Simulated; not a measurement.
## Single-point calculation, with input and output: C2H7B

- system: C2H7B
- method: RKS wB97X-V/def2-TZVPP

The geometry comes from this level: PBE0-D4/def2-TZVP.

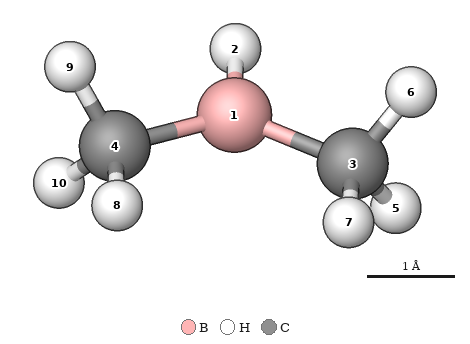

Figure 1. The structure as given in the input (ball-and-stick view, seen at a tilt; atoms are numbered from 1 in the order of the input). Bond lengths as drawn: B–C 1.56 Å, B–H 1.21 Å and C–H 1.09 to 1.10 Å.

### The input
```yaml
crystal:
  periodic: [false, false, false]
  atoms:
    - {symbol: B, position_ang: [0.797037, -0.479129, -1.020207]}
    - {symbol: H, position_ang: [1.576762, 0.240235, -1.592094]}
    - {symbol: C, position_ang: [1.312606, -1.246565, 0.234049]}
    - {symbol: C, position_ang: [-0.647868, -0.575921, -1.595376]}
    - {symbol: H, position_ang: [2.171729, -1.868904, -0.048839]}
    - {symbol: H, position_ang: [1.723168, -0.535870, 0.962421]}
    - {symbol: H, position_ang: [0.575402, -1.877105, 0.734966]}
    - {symbol: H, position_ang: [-1.329678, -1.227832, -1.045723]}
    - {symbol: H, position_ang: [-1.090527, 0.426360, -1.657155]}
    - {symbol: H, position_ang: [-0.602625, -0.915162, -2.638522]}
basis:
  gaussian: {orbitals: def2-TZVPP}
hamiltonian: {xc: {name: wB97X-V}}
```

Machine: 8 threads of Oxide Virtual Turin-like, 27 GiB of memory available, shared host.

Launched with:
```bash
dft run in.yaml --threads 8 --pin off --events-out ev --progress --plain --max-ram 19148MiB
```

### Log
```
Functional definition: wB97X-V
  name "wB97X-V"
  cite "Mardirossian & Head-Gordon, Phys. Chem. Chem. Phys. 16, 9904 (2014) doi:10.1039/C3CP54374A"
  cite "Becke, J. Chem. Phys. 107, 8554 (1997) doi:10.1063/1.475007"
  cite "Vydrov & Van Voorhis, J. Chem. Phys. 133, 244103 (2010) doi:10.1063/1.3521275"
  parameter omega = 0.3/bohr
  parameter cx = 0.167
  parameter cx1 = 0.603
  parameter cx2 = 1.194
  parameter css0 = 0.556
  parameter css1 = -0.257
  parameter cos0 = 1.219
  parameter cos1 = -1.850
  parameter b = 6.0
  parameter c = 0.01
  exchange = spin_sum(e_x_unif_sr(omega)*poly(b97_u_x, 1 - cx, cx1, cx2)) + cx*exact_x_sr(omega) + exact_x_lr(omega)
  correlation = spin_sum(e_c_pw_same_spin*poly(b97_u_same, css0, css1))
      + integral(e_c_pw_opposite_spin*poly(b97_u_opposite, cos0, cos1)) + vv10(b, c)
942 factors; their error is unknown
271 factors; integrals over basis functions are off by at most 1.1e-5 eV
mean field evaluation 1: about -2860.4286 eV, gradient 4.5e1 eV
mean field evaluation 2: about -2862.8902 eV, gradient 2.9e1 eV
mean field evaluation 4: about -2864.8347 eV, gradient 2.7e-1 eV
mean field evaluation 8: about -2864.8271 eV, gradient 5.7e-2 eV
mean field -2864.82707080 eV, -105.2804530024 hartree, gradient 4.9e-5 eV, S^2 0.000000; 0 other end points of the search recorded, 0 dependent functions left out
reference -2864.82706883 eV, -105.2804529299 hartree; 12, 12 occupied and 179, 179 virtual orbitals, 942 factors
Total energy: -2864.82706883 eV, -105.2804529299 hartree
```

### Results in brief

| quantity | value |
| --- | --- |
| outcome | converged |
| total energy | −2864.8271 eV |
| SCF solution under orbital rotations | stable |
| wall time | 2.8 s (CPU time 15 s) |
| peak memory | 0.58 GiB |
